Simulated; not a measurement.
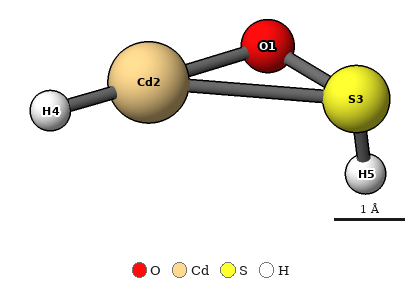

The structure as given in the input (ball-and-stick view, seen at a tilt; atoms are numbered from 1 in the order of the input). Sticks mark near contacts. Bond lengths as drawn: Cd–H 1.64 Å, Cd–O 2.01 Å, Cd–S 3.00 Å, H–S 1.35 Å and O–S 1.64 Å.

# CdH₂SO: single-point calculation

- system: CdH₂SO
- method: RKS r2SCAN-D4/def2-TZVPP

The geometry comes from this level: PBE0-D4/def2-TZVP.

## The input
```yaml
crystal:
  periodic: [false, false, false]
  atoms:
    - {symbol: O, position_ang: [-0.690462, 0.540411, -0.736481]}
    - {symbol: Cd, position_ang: [-0.667001, -1.285888, 0.099450]}
    - {symbol: S, position_ang: [0.334491, 1.538993, 0.072320]}
    - {symbol: H, position_ang: [-0.669271, -2.783876, 0.763745]}
    - {symbol: H, position_ang: [1.443013, 1.428756, -0.695945]}
basis:
  gaussian: {orbitals: def2-TZVPP}
hamiltonian: {xc: r2scan, dispersion: d4}
```

Hardware: 2 threads of Arm Neoverse V2, 23 GiB of memory available, shared host.

Launched with:
```bash
dft run in.yaml --threads 2 --pin off --events-out ev --progress --plain --max-ram 4352MiB
```

## The program's output
```
Functional definition: r2SCAN
  name "r2SCAN"
  cite "Furness, Kaplan, Ning, Perdew & Sun, J. Phys. Chem. Lett. 11, 8208 (2020) doi:10.1021/acs.jpclett.0c02405"
  cite "Furness, Kaplan, Ning, Perdew & Sun, J. Phys. Chem. Lett. 11, 9248 (2020) doi:10.1021/acs.jpclett.0c03077"
  parent r2scan
  parameter k0 = 0.174
  parameter k1 = 0.065
  parameter a1 = 4.9479
  exchange = r2scan_x(k0 = k0, k1 = k1, a1 = a1)
  correlation = r2scan_c
935 factors; their error is unknown
mean field evaluation 1: about -17474.0815 eV, gradient 6.0e1 eV
mean field evaluation 2: about -17383.8100 eV, gradient 1.8e2 eV
mean field evaluation 4: about -17479.8894 eV, gradient 1.6e1 eV
mean field evaluation 8: about -17480.3171 eV, gradient 1.2e-1 eV
mean field evaluation 16: about -17480.3072 eV, gradient 2.4e-4 eV
mean field -17480.30717711 eV, -642.3894401810 hartree, gradient 5.9e-5 eV, S^2 0.000000; 0 other end points of the search recorded, 0 dependent functions left out
reference -17480.30718985 eV, -642.3894406491 hartree; 23, 23 occupied and 134, 134 virtual orbitals, 935 factors
Total energy: -17480.32989403 eV, -642.3902750124 hartree
```

## Results in brief

- outcome: converged
- total energy: −17480.3299 eV
- mean-field energy: −17480.3072 eV
- dispersion energy: −0.0227 eV
- SCF solution under orbital rotations: stable
- wall time: 3.6 s (CPU time 6.9 s)
- peak memory: 0.19 GiB
